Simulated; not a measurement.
# B₂H₂ (triplet): correlated methods under varied settings at distance B1–B2 = 1.585 Å

Aim: run B₂H₂ (triplet) at one geometry under a spread of methods and options, and see what each costs and gives.

Program: an electronic-structure code, Gaussian basis. Level of theory: the settings change from run to run. These are calculated values, not measurements.

11 further runs of the same task are left out: 10 that didn't finish, 1 set aside as unsound or not needed.

**1. The geometry**

The geometry derives from a PBE0/def2-TZVP stationary point (not a proven minimum). One bond is set to the value named and the two fragments are kept rigid.

4 atoms, charge 0, spin multiplicity 3.

Atoms are counted from 1 here; the program's logs count them from 0.

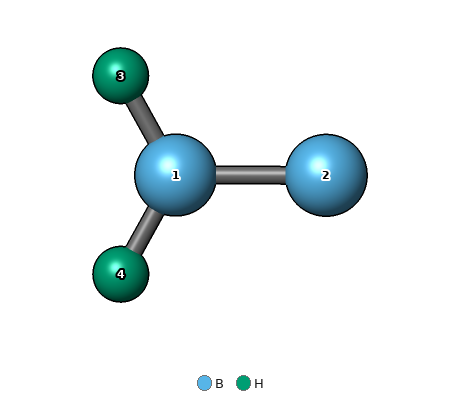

The geometry (boron blue, hydrogen teal); atoms are numbered from 1 in the order of the file.

As a file:

```xyz
4
charge 0, multiplicity 3
B     0.00000    0.00000    0.67563
B     0.00000    0.00000   -0.90945
H     0.00000    1.04787    1.25399
H     0.00000   -1.04787    1.25399
```

**2. CCSD(T) on ROHF/6-31G***

in.yaml reads:

```yaml
crystal:
  periodic: [false, false, false]
  atoms:
    - {symbol: B, position_ang: [0.000000, 0.000000, 0.675628]}
    - {symbol: B, position_ang: [0.000000, 0.000000, -0.909454]}
    - {symbol: H, position_ang: [0.000000, 1.047868, 1.253990]}
    - {symbol: H, position_ang: [0.000000, -1.047868, 1.253990]}
basis:
  gaussian: {orbitals: "6-31G*"}
magnetization: {spin_polarized: false, initial_magnetization: 2}
correlation: {method: ccsd_t, electrons: outside_noble_gas}
output: {forces: true}
```

The run is started by

```console
dft run in.yaml --threads 1 --pin off --events-out ev --progress --plain --max-ram 2393MiB
```

The log of the run:

```text
Functional definition: HF
  name "HF"
  cite "Fock, Z. Phys. 61, 126 (1930) doi:10.1007/BF01340294"
  parent pbe
  exchange = exact_x
  correlation = 0
344 factors; integrals over basis functions are off by at most 1.7e-3 eV
mean field evaluation 1: about -1369.3941 eV, gradient 1.2e1 eV
mean field evaluation 2: about -1369.3980 eV, gradient 1.2e1 eV
mean field evaluation 4: about -1370.8150 eV, gradient 2.3e0 eV
mean field evaluation 8: about -1371.0151 eV, gradient 2.3e-1 eV
mean field evaluation 16: about -1370.9446 eV, gradient 1.3e0 eV
mean field evaluation 32: about -1369.5715 eV, gradient 3.4e-3 eV
mean field evaluation 64: about -1367.5971 eV, gradient 3.6e-3 eV
mean field -1371.01572834 eV, -50.3838987088 hartree, gradient 7.9e-6 eV, S^2 2.000000; 4 other end points of the search recorded, 0 dependent functions left out
mean field evaluation 96: about -1371.0496 eV, gradient 5.6e-1 eV
determinant -1371.01572834 eV, -50.3838987088 hartree, with singles and doubles -1374.83940853 eV, -50.5244163639 hartree
determinant -1369.57150939 eV, -50.3308246412 hartree, with singles and doubles -1373.07517246 eV, -50.4595818843 hartree
determinant -1367.59706780 eV, -50.2582652509 hartree, with singles and doubles -1371.87863833 eV, -50.4156100661 hartree
2 core orbitals not correlated: weight in the atoms' cores, before any rotation towards them, 1.000 or more for the frozen orbitals, at most 0.000 for the correlated occupied ones
reference -1371.01572834 eV, -50.3838987088 hartree; 5, 3 occupied and 27, 29 virtual orbitals, 344 factors
second order -3.00436322 eV of doubles, -0.02659761 eV of singles
cycle   1  -3.82408918 eV  change   -4.1e-4 eV  update   8.9e-4
cycle   2  -3.82422734 eV  change   -1.4e-4 eV  update   5.5e-4
cycle   3  -3.82420685 eV  change    2.0e-5 eV  update   2.2e-4
cycle   4  -3.82415887 eV  change    4.8e-5 eV  update   7.6e-5
cycle   5  -3.82428007 eV  change   -1.2e-4 eV  update   3.3e-5
cycle   6  -3.82434685 eV  change   -6.7e-5 eV  update   1.4e-5
cycle   7  -3.82434849 eV  change   -1.6e-6 eV  update   5.0e-6
cycle   8  -3.82434961 eV  change   -1.1e-6 eV  update   1.5e-6
cycle   9  -3.82435028 eV  change   -6.7e-7 eV  update   5.8e-7
perturbative correction -0.12323458 eV, -0.0045287872 hartree
the calculation of the forces begins
Total energy: -1374.96331320 eV, -50.5289697765 hartree
Atom 0 at     0.000000     0.000000     0.675628 Å, force    -0.000000    -0.000000     0.371636 eV/Å
Atom 1 at     0.000000     0.000000    -0.909454 Å, force    -0.000000    -0.000000    -0.462030 eV/Å
Atom 2 at     0.000000     1.047868     1.253990 Å, force     0.000000     0.056798     0.045197 eV/Å
Atom 3 at     0.000000    -1.047868     1.253990 Å, force     0.000000    -0.056798     0.045197 eV/Å
Dipole moment:     0.000000    -0.000000    -0.121488 e Å
```

It took 1.7 s on 1 thread of Arm Neoverse V1, shared host.

From the report: correlation -3.9476 eV; T1 0.035; largest double amplitude 0.07.

**3. MP2 on UHF/cc-pVDZ**

Edit in.yaml of step 2 so:

```diff
@@ -8,5 +8,4 @@
 basis:
-  gaussian: {orbitals: "6-31G*"}
-magnetization: {spin_polarized: false, initial_magnetization: 2}
-correlation: {method: ccsd_t, electrons: outside_noble_gas}
-output: {forces: true}
+  gaussian: {orbitals: cc-pVDZ}
+magnetization: {spin_polarized: true, initial_magnetization: 2}
+correlation: {method: mp2, electrons: all}
```

The command is unchanged.

The log of the run:

```text
Functional definition: HF
  name "HF"
  cite "Fock, Z. Phys. 61, 126 (1930) doi:10.1007/BF01340294"
  parent pbe
  exchange = exact_x
  correlation = 0
350 factors; integrals over basis functions are off by at most 7.4e-4 eV
mean field evaluation 1: about -1369.4493 eV, gradient 1.1e1 eV
mean field evaluation 2: about -1369.4507 eV, gradient 1.1e1 eV
mean field evaluation 4: about -1370.9535 eV, gradient 2.1e0 eV
mean field evaluation 8: about -1371.2050 eV, gradient 7.4e-2 eV
mean field evaluation 16: about -1370.3368 eV, gradient 4.0e0 eV
mean field -1371.20511946 eV, -50.3908587041 hartree, gradient 4.7e-6 eV, S^2 2.004630; 2 other end points of the search recorded, 0 dependent functions left out
reference -1371.20511946 eV, -50.3908587041 hartree; 7, 5 occupied and 31, 33 virtual orbitals, 350 factors
second order -3.35813961 eV of doubles, -0.00000000 eV of singles
Total energy: -1374.56325908 eV, -50.5142680587 hartree
```

Wall time 0.18 s (1 thread of Arm Neoverse V1, shared host).

From the report: ⟨S²⟩ of the determinant 2.005 (pure triplet: 2.00).

**4. CCSD(T) on UHF/6-31++G****

Edit in.yaml of step 3 so:

```diff
@@ -8,4 +8,6 @@
 basis:
-  gaussian: {orbitals: cc-pVDZ}
+  gaussian: {orbitals: "6-31++G**"}
 magnetization: {spin_polarized: true, initial_magnetization: 2}
-correlation: {method: mp2, electrons: all}
+hamiltonian: {pseudopotentials: {relativity: none}}
+correlation: {method: ccsd_t, electrons: outside_noble_gas}
+accuracy: high
```

Launched as before.

The log of the run:

```text
Functional definition: HF
  name "HF"
  cite "Fock, Z. Phys. 61, 126 (1930) doi:10.1007/BF01340294"
  parent pbe
  exchange = exact_x
  correlation = 0
987 factors; integrals over basis functions are off by at most 3.3e-9 eV
mean field evaluation 1: about -1369.1302 eV, gradient 1.3e1 eV
mean field evaluation 2: about -1369.1373 eV, gradient 1.3e1 eV
mean field evaluation 4: about -1370.8976 eV, gradient 2.3e0 eV
mean field evaluation 8: about -1371.1823 eV, gradient 1.9e-1 eV
mean field evaluation 16: about -1370.6004 eV, gradient 4.7e0 eV
mean field evaluation 32: about -1369.7521 eV, gradient 1.9e-1 eV
mean field evaluation 64: about -1369.7451 eV, gradient 4.5e-4 eV
mean field evaluation 96: about -1365.8139 eV, gradient 1.8e-3 eV
mean field -1371.18321978 eV, -50.3900539055 hartree, gradient 3.6e-8 eV, S^2 2.003774; 4 other end points of the search recorded, 0 dependent functions left out
determinant -1371.18321978 eV, -50.3900539055 hartree, with singles and doubles -1375.34330513 eV, -50.5429342222 hartree
determinant -1369.74506116 eV, -50.3372025510 hartree, with singles and doubles -1373.62923659 eV, -50.4799433653 hartree
determinant -1368.26344839 eV, -50.2827542862 hartree, with singles and doubles -1372.36111419 eV, -50.4333407267 hartree
2 core orbitals not correlated: weight in the atoms' cores, before any rotation towards them, 1.000 or more for the frozen orbitals, at most 0.000 for the correlated occupied ones
reference -1371.18321978 eV, -50.3900539055 hartree; 5, 3 occupied and 43, 45 virtual orbitals, 987 factors
second order -3.36555950 eV of doubles, -0.00000000 eV of singles
cycle   1  -4.13598894 eV  change   -2.3e-1 eV  update   2.4e-2
cycle   2  -4.15212145 eV  change   -1.6e-2 eV  update   9.1e-3
cycle   3  -4.16211322 eV  change   -1.0e-2 eV  update   4.6e-3
cycle   4  -4.16729546 eV  change   -5.2e-3 eV  update   2.2e-3
cycle   5  -4.16898859 eV  change   -1.7e-3 eV  update   8.7e-4
cycle   6  -4.16942057 eV  change   -4.3e-4 eV  update   2.7e-4
cycle   7  -4.16948769 eV  change   -6.7e-5 eV  update   8.6e-5
cycle   8  -4.16948991 eV  change   -2.2e-6 eV  update   3.1e-5
cycle   9  -4.16948556 eV  change    4.4e-6 eV  update   1.1e-5
cycle  10  -4.16948514 eV  change    4.1e-7 eV  update   4.3e-6
cycle  11  -4.16948527 eV  change   -1.3e-7 eV  update   1.6e-6
cycle  12  -4.16948528 eV  change   -8.7e-9 eV  update   6.3e-7
cycle  13  -4.16948531 eV  change   -3.0e-8 eV  update   2.5e-7
cycle  14  -4.16948529 eV  change    2.2e-8 eV  update   1.1e-7
cycle  15  -4.16948527 eV  change    2.1e-8 eV  update   4.2e-8
cycle  16  -4.16948526 eV  change    7.2e-9 eV  update   2.5e-8
cycle  17  -4.16948509 eV  change    1.6e-7 eV  update   6.0e-8
cycle  18  -4.16948506 eV  change    3.7e-8 eV  update   1.9e-8
cycle  19  -4.16948505 eV  change    1.0e-8 eV  update   6.0e-9
cycle  20  -4.16948504 eV  change    3.4e-9 eV  update   2.7e-9
cycle  21  -4.16948504 eV  change    2.3e-9 eV  update   1.2e-9
cycle  22  -4.16948504 eV  change   8.1e-10 eV  update  4.4e-10
cycle  23  -4.16948504 eV  change   2.1e-10 eV  update  1.4e-10
perturbative correction -0.13043551 eV, -0.0047934164 hartree
Total energy: -1375.48314033 eV, -50.5480730710 hartree
```

Run time: 3.2 s. Hardware: 1 thread of Arm Neoverse V1, shared host.

From the report: ⟨S²⟩ of the determinant 2.004 (pure triplet: 2.00); correlation -4.2999 eV; T1 0.031; largest double amplitude 0.03.

**5. NEVPT4(SD)(12,8)/6-31G**

in.yaml reads:

```yaml
crystal:
  periodic: [false, false, false]
  atoms:
    - {symbol: B, position_ang: [0.000000, 0.000000, 0.675628]}
    - {symbol: B, position_ang: [0.000000, 0.000000, -0.909454]}
    - {symbol: H, position_ang: [0.000000, 1.047868, 1.253990]}
    - {symbol: H, position_ang: [0.000000, -1.047868, 1.253990]}
basis:
  gaussian: {orbitals: 6-31G}
magnetization: {spin_polarized: false, initial_magnetization: 2}
correlation: {method: fic_nevpt4_sd, electrons: all, active_space: {window: {electrons: 12, orbitals: 8}}}
```

Same command.

The log of the run:

```text
Functional definition: HF
  name "HF"
  cite "Fock, Z. Phys. 61, 126 (1930) doi:10.1007/BF01340294"
  parent pbe
  exchange = exact_x
  correlation = 0
316 factors; integrals over basis functions are off by at most 2.6e-4 eV
mean field evaluation 1: about -1369.0562 eV, gradient 1.1e1 eV
mean field evaluation 2: about -1369.0576 eV, gradient 1.1e1 eV
mean field evaluation 4: about -1370.4682 eV, gradient 2.2e0 eV
mean field evaluation 8: about -1370.6591 eV, gradient 1.6e-1 eV
mean field evaluation 16: about -1369.8753 eV, gradient 2.7e0 eV
mean field -1370.65934552 eV, -50.3708018815 hartree, gradient 2.8e-6 eV, S^2 2.000000; 2 other end points of the search recorded, 0 dependent functions left out
reference -1370.65934552 eV, -50.3708018815 hartree; 7, 5 occupied and 15, 17 virtual orbitals, 316 factors
state -1371.05695017 eV, -50.3854135828 hartree
state -1371.05695017 eV, -50.3854135828 hartree; corrected -1373.28338599 eV, -50.4672335903 hartree
state -1370.86763468 eV, -50.3784563669 hartree
state -1370.86763468 eV, -50.3784563669 hartree; corrected -1373.33688250 eV, -50.4691995506 hartree
state -1370.86763468 eV, -50.3784563669 hartree; corrected -1373.33688250 eV, -50.4691995506 hartree
the orbitals are reached from a further start. From the first start the search ends at -1371.05695017 eV, -50.3854135828 hartree
WARN: the results are in doubt because another end's mean lies 0.189 eV lower, and its corrected mean 0.053 eV higher
Total energy: -1373.33688250 eV, -50.4691995506 hartree
In doubt: another end's mean lies 0.189 eV lower, and its corrected mean 0.053 eV higher
```

Wall time 1.7 s (1 thread of Arm Neoverse V1, shared host).

From the report: 150 determinants; active occupations 2.00, 2.00, 2.00, 2.00, 1.98, 1.00, 1.00, 0.02. The program marks this result as in doubt; its last lines say why.

**6. CCSDT(Q) on ROHF/6-31G**

Edit in.yaml of step 5 so:

```diff
@@ -10,2 +10,2 @@
 magnetization: {spin_polarized: false, initial_magnetization: 2}
-correlation: {method: fic_nevpt4_sd, electrons: all, active_space: {window: {electrons: 12, orbitals: 8}}}
+correlation: {method: ccsdt_q, electrons: valence}
```

Same command.

The log of the run:

```text
Functional definition: HF
  name "HF"
  cite "Fock, Z. Phys. 61, 126 (1930) doi:10.1007/BF01340294"
  parent pbe
  exchange = exact_x
  correlation = 0
505 factors; integrals over basis functions are off by at most 1.9e-7 eV
mean field evaluation 1: about -1369.0562 eV, gradient 1.1e1 eV
mean field evaluation 2: about -1369.0577 eV, gradient 1.1e1 eV
mean field evaluation 4: about -1370.4682 eV, gradient 2.2e0 eV
mean field evaluation 8: about -1370.6591 eV, gradient 1.6e-1 eV
mean field evaluation 16: about -1370.6026 eV, gradient 1.3e0 eV
mean field evaluation 32: about -1369.1758 eV, gradient 3.1e-3 eV
mean field evaluation 64: about -1367.2038 eV, gradient 3.3e-4 eV
mean field -1370.65938316 eV, -50.3708032648 hartree, gradient 2.8e-6 eV, S^2 2.000000; 4 other end points of the search recorded, 0 dependent functions left out
mean field evaluation 96: about -1370.5473 eV, gradient 1.1e0 eV
determinant -1370.65938316 eV, -50.3708032648 hartree, with singles and doubles -1373.38576847 eV, -50.4709960768 hartree
determinant -1369.17575406 eV, -50.3162809010 hartree, with singles and doubles -1371.55544900 eV, -50.4037330770 hartree
determinant -1367.20379431 eV, -50.2438127168 hartree, with singles and doubles -1370.38222559 eV, -50.3606179122 hartree
2 core orbitals not correlated: weight in the atoms' cores, before any rotation towards them, 1.000 or more for the frozen orbitals, at most 0.000 for the correlated occupied ones
reference -1370.65938316 eV, -50.3708032648 hartree; 5, 3 occupied and 15, 17 virtual orbitals, 505 factors
second order -2.01254619 eV of doubles, -0.00922960 eV of singles
cycle   1  -2.44562424 eV  change   -4.2e-1 eV  update   6.5e-2
cycle   2  -2.73086509 eV  change   -2.9e-1 eV  update   3.6e-2
cycle   3  -2.79805374 eV  change   -6.7e-2 eV  update   2.1e-2
cycle   4  -2.82368369 eV  change   -2.6e-2 eV  update   1.2e-2
cycle   5  -2.82288981 eV  change    7.9e-4 eV  update   3.7e-3
cycle   6  -2.82232406 eV  change    5.7e-4 eV  update   1.5e-3
cycle   7  -2.82265528 eV  change   -3.3e-4 eV  update   5.9e-4
cycle   8  -2.82291125 eV  change   -2.6e-4 eV  update   2.9e-4
cycle   9  -2.82294419 eV  change   -3.3e-5 eV  update   1.4e-4
cycle  10  -2.82294410 eV  change    9.5e-8 eV  update   6.2e-5
cycle  11  -2.82296490 eV  change   -2.1e-5 eV  update   3.0e-5
cycle  12  -2.82297834 eV  change   -1.3e-5 eV  update   1.6e-5
cycle  13  -2.82298805 eV  change   -9.7e-6 eV  update   8.3e-6
cycle  14  -2.82298560 eV  change    2.4e-6 eV  update   3.9e-6
cycle  15  -2.82298173 eV  change    3.9e-6 eV  update   1.9e-6
cycle  16  -2.82297968 eV  change    2.0e-6 eV  update   7.8e-7
cycle  17  -2.82297932 eV  change    3.6e-7 eV  update   3.6e-7
perturbative correction -0.00262357 eV, -0.0000964144 hartree
Total energy: -1373.48498605 eV, -50.4746422558 hartree
```

Wall time 3.3 s (1 thread of Arm Neoverse V1, shared host).

From the report: correlation -2.8256 eV; T1 0.036; largest double amplitude 0.08.

**7. MP2 on ROHF/6-31G**

Edit in.yaml of step 6 so:

```diff
@@ -8,4 +8,5 @@
 basis:
-  gaussian: {orbitals: 6-31G}
+  gaussian: {orbitals: 6-31G, point_charges: [{charge: 0.50, position_ang: [3.736, 0.562, -0.651]}]}
 magnetization: {spin_polarized: false, initial_magnetization: 2}
-correlation: {method: ccsdt_q, electrons: valence}
+correlation: {method: mp2, electrons: valence}
+scf: {lower_state_search: off}
```

Launched as before.

The log of the run:

```text
Functional definition: HF
  name "HF"
  cite "Fock, Z. Phys. 61, 126 (1930) doi:10.1007/BF01340294"
  parent pbe
  exchange = exact_x
  correlation = 0
these checks for a lower state are left out or cut short: stability, starts, cluster_reference, orbital_swaps, neighbouring_geometries, increment
316 factors; integrals over basis functions are off by at most 2.6e-4 eV
mean field evaluation 1: about -1369.0845 eV, gradient 1.1e1 eV
mean field evaluation 2: about -1369.0859 eV, gradient 1.1e1 eV
mean field evaluation 4: about -1370.4844 eV, gradient 2.2e0 eV
mean field evaluation 8: about -1370.6720 eV, gradient 1.5e-1 eV
mean field -1370.67222296 eV, -50.3712751190 hartree, gradient 1.9e-6 eV, S^2 2.000000; 0 other end points of the search recorded, 0 dependent functions left out
2 core orbitals not correlated: weight in the atoms' cores, before any rotation towards them, 1.000 or more for the frozen orbitals, at most 0.000 for the correlated occupied ones
reference -1370.67222296 eV, -50.3712751190 hartree; 5, 3 occupied and 15, 17 virtual orbitals, 316 factors
second order -2.01187776 eV of doubles, -0.00920341 eV of singles
Total energy: -1372.69330414 eV, -50.4455484822 hartree
Checks for a lower state left out: stability, starts, cluster_reference, orbital_swaps, neighbouring_geometries, increment
```

Wall time 0.09 s (1 thread of Arm Neoverse V1, shared host).

**8. CCSD(T)/def2-SVPD**

in.yaml reads:

```yaml
crystal:
  periodic: [false, false, false]
  atoms:
    - {symbol: B, position_ang: [0.000000, 0.000000, 0.675628]}
    - {symbol: B, position_ang: [0.000000, 0.000000, -0.909454]}
    - {symbol: H, position_ang: [0.000000, 1.047868, 1.253990]}
    - {symbol: H, position_ang: [0.000000, -1.047868, 1.253990]}
basis:
  gaussian: {orbitals: def2-SVPD, point_charges: [{charge: 0.50, position_ang: [4.229, -0.738, -0.755]}]}
magnetization: {spin_polarized: true, initial_magnetization: 2}
hamiltonian: {xc: {name: r2SCAN}}
correlation: {method: ccsd_t, electrons: valence}
accuracy: high
scf: {lower_state_search: off}
```

Same command.

The log of the run:

```text
Functional definition: r2SCAN
  name "r2SCAN"
  cite "Furness, Kaplan, Ning, Perdew & Sun, J. Phys. Chem. Lett. 11, 8208 (2020) doi:10.1021/acs.jpclett.0c02405"
  cite "Furness, Kaplan, Ning, Perdew & Sun, J. Phys. Chem. Lett. 11, 9248 (2020) doi:10.1021/acs.jpclett.0c03077"
  parent r2scan
  parameter k0 = 0.174
  parameter k1 = 0.065
  parameter a1 = 4.9479
  exchange = r2scan_x(k0 = k0, k1 = k1, a1 = a1)
  correlation = r2scan_c
these checks for a lower state are left out or cut short: stability, starts, cluster_reference, orbital_swaps, neighbouring_geometries, increment
1139 factors; integrals over basis functions are off by at most 3.4e-9 eV
mean field evaluation 1: about -1375.1916 eV, gradient 1.9e1 eV
mean field evaluation 2: about -1375.1907 eV, gradient 1.9e1 eV
mean field evaluation 4: about -1377.9716 eV, gradient 4.3e0 eV
mean field evaluation 8: about -1378.1525 eV, gradient 2.0e-1 eV
mean field evaluation 16: about -1378.1530 eV, gradient 5.1e-5 eV
mean field -1378.15301768 eV, -50.6461892542 hartree, gradient 2.2e-8 eV, S^2 2.005405; 0 other end points of the search recorded, 0 dependent functions left out
2 core orbitals not correlated: weight in the atoms' cores, before any rotation towards them, 1.000 or more for the frozen orbitals, at most 0.000 for the correlated occupied ones
reference -1369.69994508 eV, -50.3355445656 hartree; 5, 3 occupied and 49, 51 virtual orbitals, 1139 factors
second order -3.72910561 eV of doubles, -0.17680257 eV of singles
cycle   1  -4.36950780 eV  change   -4.6e-1 eV  update   5.7e-2
cycle   2  -4.53077980 eV  change   -1.6e-1 eV  update   2.1e-2
cycle   3  -4.57424906 eV  change   -4.3e-2 eV  update   1.0e-2
cycle   4  -4.57873894 eV  change   -4.5e-3 eV  update   4.8e-3
cycle   5  -4.57978131 eV  change   -1.0e-3 eV  update   2.0e-3
cycle   6  -4.57995049 eV  change   -1.7e-4 eV  update   7.4e-4
cycle   7  -4.58009677 eV  change   -1.5e-4 eV  update   3.0e-4
cycle   8  -4.58010466 eV  change   -7.9e-6 eV  update   1.1e-4
cycle   9  -4.58007198 eV  change    3.3e-5 eV  update   4.6e-5
cycle  10  -4.58007017 eV  change    1.8e-6 eV  update   1.8e-5
cycle  11  -4.58007232 eV  change   -2.2e-6 eV  update   8.9e-6
cycle  12  -4.58007114 eV  change    1.2e-6 eV  update   5.5e-6
cycle  13  -4.58007024 eV  change    9.0e-7 eV  update   3.7e-6
cycle  14  -4.58006917 eV  change    1.1e-6 eV  update   2.0e-6
cycle  15  -4.58006912 eV  change    5.7e-8 eV  update   9.0e-7
cycle  16  -4.58006942 eV  change   -3.0e-7 eV  update   3.6e-7
cycle  17  -4.58006935 eV  change    7.0e-8 eV  update   1.7e-7
cycle  18  -4.58006938 eV  change   -3.4e-8 eV  update   8.9e-8
cycle  19  -4.58006938 eV  change    9.8e-9 eV  update   5.0e-8
cycle  20  -4.58006936 eV  change    1.8e-8 eV  update   3.0e-8
cycle  21  -4.58006935 eV  change    8.5e-9 eV  update   2.0e-8
cycle  22  -4.58006929 eV  change    6.2e-8 eV  update   7.8e-8
cycle  23  -4.58006928 eV  change    2.0e-9 eV  update   2.6e-8
cycle  24  -4.58006929 eV  change   -8.1e-9 eV  update   1.0e-8
cycle  25  -4.58006930 eV  change   -3.7e-9 eV  update   4.3e-9
cycle  26  -4.58006930 eV  change  -6.7e-10 eV  update   1.8e-9
cycle  27  -4.58006930 eV  change   6.3e-10 eV  update  9.9e-10
perturbative correction -0.15233494 eV, -0.0055982056 hartree
Total energy: -1374.43234931 eV, -50.5094572135 hartree
Checks for a lower state left out: stability, starts, cluster_reference, orbital_swaps, neighbouring_geometries, increment
```

It took 8.5 s on 1 thread of Arm Neoverse V1, shared host; peak memory 0.32 GiB.

From the report: ⟨S²⟩ of the determinant 2.005 (pure triplet: 2.00); correlation -4.7324 eV; T1 0.021; largest double amplitude 0.05. The orbitals are Kohn-Sham ones, so correlation energy and T1 don't compare with those on Hartree-Fock orbitals.

[end of part 1 of 2]
